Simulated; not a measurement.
**CH₄Ge (triplet): one geometry, many settings at a displaced geometry (v1)**

Aim: run CH₄Ge (triplet) at one geometry under a spread of methods and options, and see what each costs and gives.

Method: the settings change from run to run; program: unnamed code, Gaussian basis.

16 further runs of the same task are left out: 5 that didn't finish, 11 set aside as unsound or not needed.

**1. What is computed**

The geometry is a PBE0/def2-TZVP stationary point (not a proven minimum) with its atoms shifted at random (size 0.040 Å). No spin-orbit coupling is included. The filled d shell of Ge may be among the frozen orbitals whatever the setting's name suggests; the logs give the count.

6 atoms, charge 0, spin multiplicity 3.

Atoms are counted from 1 here; the program's logs count them from 0.

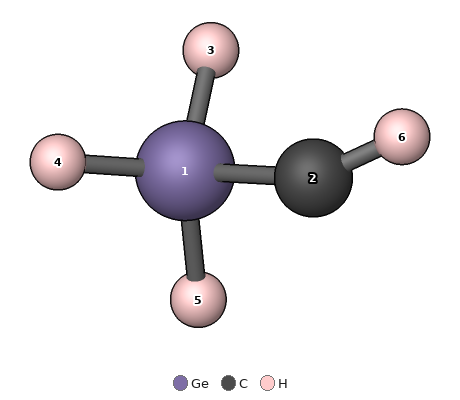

The geometry (germanium purple, carbon dark grey, hydrogen pink); atoms are numbered from 1 in the order of the file.

**2. CCSD(T) on UHF/cc-pVDZ**

in.yaml

```yaml
crystal:
  periodic: [false, false, false]
  atoms:
    - {symbol: Ge, position_ang: [0.001714, 0.012838, 0.275082]}
    - {symbol: C, position_ang: [0.000881, -0.124081, -1.631890]}
    - {symbol: H, position_ang: [0.048846, 1.535722, 0.650906]}
    - {symbol: H, position_ang: [1.197626, -0.701971, 0.812070]}
    - {symbol: H, position_ang: [-1.347875, -0.685791, 0.760581]}
    - {symbol: H, position_ang: [-0.032606, 0.405409, -2.602371]}
basis:
  gaussian: {orbitals: cc-pVDZ, point_charges: [{charge: -0.50, position_ang: [4.452, 0.110, 0.378]}]}
magnetization: {spin_polarized: true, initial_magnetization: 2}
correlation: {method: ccsd_t, electrons: valence}
output: {forces: true}
```

The run is started by

```console
$ dft run in.yaml --threads 1 --pin off --events-out ev --progress --plain --max-ram 2393MiB
```

The log of the run (excerpt; [...] marks lines left out):

```text
Functional definition: HF
  name "HF"
  cite "Fock, Z. Phys. 61, 126 (1930) doi:10.1007/BF01340294"
  parent pbe
[...]
632 factors; integrals over basis functions are off by at most 8.7e-4 eV
[...]
mean field -57563.67967759 eV, -2115.4262100880 hartree, gradient 1.7e-6 eV, S^2 2.026056; 0 other end points of the search recorded, 0 dependent functions left out
10 core orbitals not correlated: weight in the atoms' cores, before any rotation towards them, 1.000 or more for the frozen orbitals, at most 0.000 for the correlated occupied ones
reference -57563.67967759 eV, -2115.4262100880 hartree; 12, 10 occupied and 39, 41 virtual orbitals, 632 factors
second order -5.63021840 eV of doubles, -0.00000000 eV of singles
cycle   1  -6.41930714 eV  change   -7.9e-1 eV  update   6.8e-2
[...]
cycle  12  -6.75362584 eV  change   -3.3e-7 eV  update   1.5e-6
perturbative correction -0.16610975 eV, -0.0061044208 hartree
[...]
Total energy: -57570.59941319 eV, -2115.6805056808 hartree
Atom 0 at     0.001714     0.012838     0.275082 Å, force    -1.010644     0.410609     0.027323 eV/Å
Atom 1 at     0.000881    -0.124081    -1.631890 Å, force    -0.039623     0.065616    -0.644204 eV/Å
Atom 2 at     0.048846     1.535722     0.650906 Å, force    -0.139444    -0.456052     0.029948 eV/Å
Atom 3 at     1.197626    -0.701971     0.812070 Å, force     0.533332    -0.369361     0.379119 eV/Å
Atom 4 at    -1.347875    -0.685791     0.760581 Å, force     0.655910     0.444251    -0.059932 eV/Å
Atom 5 at    -0.032606     0.405409    -2.602371 Å, force     0.025469    -0.099688     0.262149 eV/Å
Dipole moment:     0.138836     0.080676     0.048833 e Å
```

Run time: 21 s. Hardware: 1 thread of Intel Xeon Platinum 8259CL at 2.50GHz, shared host; peak memory 0.31 GiB.

From the report: ⟨S²⟩ of the determinant 2.026 (pure triplet: 2.00); correlation -6.9197 eV; T1 0.011; largest double amplitude 0.02.

**3. BCCD(T)/STO-3G**

in.yaml: that of step 2 with these lines changed.

```diff
@@ -10,5 +10,6 @@
 basis:
-  gaussian: {orbitals: cc-pVDZ, point_charges: [{charge: -0.50, position_ang: [4.452, 0.110, 0.378]}]}
+  gaussian: {orbitals: STO-3G, fitting: {mean_field: def2-universal-jkfit}}
 magnetization: {spin_polarized: true, initial_magnetization: 2}
-correlation: {method: ccsd_t, electrons: valence}
-output: {forces: true}
+hamiltonian: {xc: {name: PBE0}}
+correlation: {method: bccd_t, electrons: outside_noble_gas}
+accuracy: high
```

Same command.

The log of the run (excerpt; [...] marks lines left out):

```text
Functional definition: PBE0
  name "PBE0"
  cite "Adamo & Barone, J. Chem. Phys. 110, 6158 (1999) doi:10.1063/1.478522"
  cite "Perdew, Burke & Ernzerhof, Phys. Rev. Lett. 77, 3865 (1996) doi:10.1103/PhysRevLett.77.3865"
  parent pbe
[...]
413 factors; integrals over basis functions are off by at most 1.6e-2 eV
[...]
mean field -56944.61166664 eV, -2092.6758803049 hartree, gradient 2.3e-8 eV, S^2 2.011939; 2 other end points of the search recorded, 0 dependent functions left out
15 core orbitals not correlated, not the lowest: weight in the atoms' cores, before any rotation towards them, 0.802 or more for the frozen orbitals, at most 0.291 for the correlated occupied ones
reference -56908.58619197 eV, -2091.3519685297 hartree; 7, 5 occupied and 5, 7 virtual orbitals, 413 factors
second order -1.63686601 eV of doubles, -0.12202971 eV of singles
cycle   1  -2.25338176 eV  change   -5.0e-1 eV  update   6.0e-2
[...]
cycle  22  -2.56876118 eV  change   6.6e-10 eV  update   1.2e-9
perturbative correction -0.02036895 eV, -0.0007485451 hartree
Total energy: -56911.17532210 eV, -2091.4471173070 hartree
```

Wall time 4.7 s (1 thread of Intel Xeon Platinum 8259CL at 2.50GHz, shared host).

From the report: ⟨S²⟩ of the determinant 2.012 (pure triplet: 2.00); correlation -2.5891 eV; largest double amplitude 0.05.

**4. BCCD(T) on ROHF/6-31G**

in.yaml: that of step 3 with these lines changed.

```diff
@@ -10,6 +10,6 @@
 basis:
-  gaussian: {orbitals: STO-3G, fitting: {mean_field: def2-universal-jkfit}}
-magnetization: {spin_polarized: true, initial_magnetization: 2}
-hamiltonian: {xc: {name: PBE0}}
+  gaussian: {orbitals: 6-31G}
+magnetization: {spin_polarized: false, initial_magnetization: 2}
 correlation: {method: bccd_t, electrons: outside_noble_gas}
 accuracy: high
+output: {forces: true}
```

Launched as before.

The log of the run (excerpt; [...] marks lines left out):

```text
Functional definition: HF
  name "HF"
  cite "Fock, Z. Phys. 61, 126 (1930) doi:10.1007/BF01340294"
  parent pbe
[...]
947 factors; integrals over basis functions are off by at most 4.6e-9 eV
[...]
mean field -57554.31933103 eV, -2115.0822236964 hartree, gradient 2.8e-8 eV, S^2 2.000000; 0 other end points of the search recorded, 0 dependent functions left out
[...]
15 core orbitals not correlated: weight in the atoms' cores, before any rotation towards them, 0.997 or more for the frozen orbitals, at most 0.001 for the correlated occupied ones
reference -57554.31933103 eV, -2115.0822236964 hartree; 7, 5 occupied and 24, 26 virtual orbitals, 947 factors
second order -2.89464461 eV of doubles, -0.08602352 eV of singles
cycle   1  -3.62398101 eV  change   -6.4e-1 eV  update   6.8e-2
[...]
cycle  23  -3.91307927 eV  change  -4.5e-11 eV  update  9.8e-10
perturbative correction -0.06517384 eV, -0.0023950943 hartree
[...]
Total energy: -57558.29758413 eV, -2115.2284218013 hartree
Atom 0 at     0.001714     0.012838     0.275082 Å, force    -1.308966     0.444123    -0.065865 eV/Å
Atom 1 at     0.000881    -0.124081    -1.631890 Å, force     0.049618     0.092687    -1.098632 eV/Å
Atom 2 at     0.048846     1.535722     0.650906 Å, force    -0.057793    -0.101601     0.137739 eV/Å
Atom 3 at     1.197626    -0.701971     0.812070 Å, force     0.887719    -0.542131     0.526124 eV/Å
Atom 4 at    -1.347875    -0.685791     0.760581 Å, force     0.421272     0.276439     0.059301 eV/Å
Atom 5 at    -0.032606     0.405409    -2.602371 Å, force     0.008151    -0.169516     0.441333 eV/Å
Dipole moment:     0.028450     0.093732     0.039499 e Å
```

Run time: 9.5 s. Hardware: 1 thread of Intel Xeon Platinum 8259CL at 2.50GHz, shared host.

From the report: correlation -3.9783 eV; largest double amplitude 0.03.

**5. HF/6-31G***

in.yaml: that of step 4 with these lines changed.

```diff
@@ -10,6 +10,5 @@
 basis:
-  gaussian: {orbitals: 6-31G}
+  gaussian: {orbitals: "6-31G*", point_charges: [{charge: -0.50, position_ang: [5.076, -0.927, -0.024]}]}
 magnetization: {spin_polarized: false, initial_magnetization: 2}
-correlation: {method: bccd_t, electrons: outside_noble_gas}
-accuracy: high
-output: {forces: true}
+hamiltonian: {xc: hf}
+output: {orbitals: {seedname: orbitals}}
```

Launched as before.

The log of the run:

```text
Functional definition: HF
  name "HF"
  cite "Fock, Z. Phys. 61, 126 (1930) doi:10.1007/BF01340294"
  parent pbe
  exchange = exact_x
  correlation = 0
580 factors; integrals over basis functions are off by at most 6.6e-4 eV
mean field evaluation 1: about -57554.9090 eV, gradient 1.3e1 eV
mean field evaluation 2: about -57554.9115 eV, gradient 1.3e1 eV
mean field evaluation 4: about -57556.2085 eV, gradient 2.5e0 eV
mean field evaluation 8: about -57556.2348 eV, gradient 1.3e-3 eV
mean field -57556.23482103 eV, -2115.1526166558 hartree, gradient 1.6e-5 eV, S^2 2.000000; 0 other end points of the search recorded, 0 dependent functions left out
reference -57556.23482103 eV, -2115.1526166558 hartree; 22, 20 occupied and 36, 38 virtual orbitals, 580 factors
Total energy: -57556.23482103 eV, -2115.1526166558 hartree
```

It took 1.1 s on 1 thread of Intel Xeon Platinum 8259CL at 2.50GHz, shared host.

**6. CCSD(T) on UHF/def2-SVP**

in.yaml: that of step 5 with these lines changed.

```diff
@@ -10,5 +10,5 @@
 basis:
-  gaussian: {orbitals: "6-31G*", point_charges: [{charge: -0.50, position_ang: [5.076, -0.927, -0.024]}]}
-magnetization: {spin_polarized: false, initial_magnetization: 2}
-hamiltonian: {xc: hf}
-output: {orbitals: {seedname: orbitals}}
+  gaussian: {orbitals: def2-SVP}
+magnetization: {spin_polarized: true, initial_magnetization: 2}
+correlation: {method: ccsd_t, electrons: outside_noble_gas}
+output: {forces: true}
```

Same command.

The log of the run (excerpt; [...] marks lines left out):

```text
Functional definition: HF
  name "HF"
  cite "Fock, Z. Phys. 61, 126 (1930) doi:10.1007/BF01340294"
  parent pbe
[...]
665 factors; integrals over basis functions are off by at most 1.3e-3 eV
[...]
mean field -57556.51438841 eV, -2115.1628905673 hartree, gradient 1.2e-6 eV, S^2 2.026490; 0 other end points of the search recorded, 0 dependent functions left out
15 core orbitals not correlated: weight in the atoms' cores, before any rotation towards them, 0.999 or more for the frozen orbitals, at most 0.000 for the correlated occupied ones
reference -57556.51438841 eV, -2115.1628905673 hartree; 7, 5 occupied and 44, 46 virtual orbitals, 665 factors
second order -5.02171994 eV of doubles, -0.00000000 eV of singles
cycle   1  -5.80854462 eV  change   -7.9e-1 eV  update   6.3e-2
[...]
cycle  12  -6.11215390 eV  change    1.1e-7 eV  update   1.4e-6
perturbative correction -0.13655645 eV, -0.0050183571 hartree
[...]
Total energy: -57562.76309876 eV, -2115.3925264374 hartree
Atom 0 at     0.001714     0.012838     0.275082 Å, force    -1.391735     0.451512    -0.163023 eV/Å
Atom 1 at     0.000881    -0.124081    -1.631890 Å, force     0.057098     0.135257    -0.689286 eV/Å
Atom 2 at     0.048846     1.535722     0.650906 Å, force    -0.071350    -0.438443     0.056666 eV/Å
Atom 3 at     1.197626    -0.701971     0.812070 Å, force     0.667337    -0.416800     0.436323 eV/Å
Atom 4 at    -1.347875    -0.685791     0.760581 Å, force     0.732046     0.436324    -0.035231 eV/Å
Atom 5 at    -0.032606     0.405409    -2.602371 Å, force     0.006605    -0.167849     0.394553 eV/Å
Dipole moment:     0.025600     0.088047     0.021739 e Å
```

Run time: 10 s. Hardware: 1 thread of Intel Xeon Platinum 8259CL at 2.50GHz, shared host; peak memory 0.27 GiB.

From the report: ⟨S²⟩ of the determinant 2.026 (pure triplet: 2.00); correlation -6.2487 eV; T1 0.013; largest double amplitude 0.02.

**7. The runs in one table**

| level | correlated | functions | energy (eV) | time |
| --- | --- | --- | --- | --- |
| CCSD(T) on UHF/cc-pVDZ (beside a point charge) | valence | 61 | -57570.5994 | 21 s |
| BCCD(T)/STO-3G (on PBE0 orbitals) | outside noble gas | 27 | -56911.1753 | 4.7 s |
| BCCD(T) on ROHF/6-31G | outside noble gas | 46 | -57558.2976 | 9.5 s |
| HF/6-31G* (beside a point charge) |  | 58 | -57556.2348 | 1.1 s |
| CCSD(T) on UHF/def2-SVP | outside noble gas | 66 | -57562.7631 | 10 s |

**8. Results**

| quantity | value |
| --- | --- |
| runs | 5 |
| quickest | HF/6-31G* (beside a point charge), 1.1 s |
| slowest | CCSD(T) on UHF/cc-pVDZ (beside a point charge), 21 s |

What this shows: Total energies in different bases, with other cores or another treatment of relativity can't be set against each other. CCSD(T) on UHF/cc-pVDZ (beside a point charge) took 19 times as long as HF/6-31G* (beside a point charge); the jobs differ in more than the method.
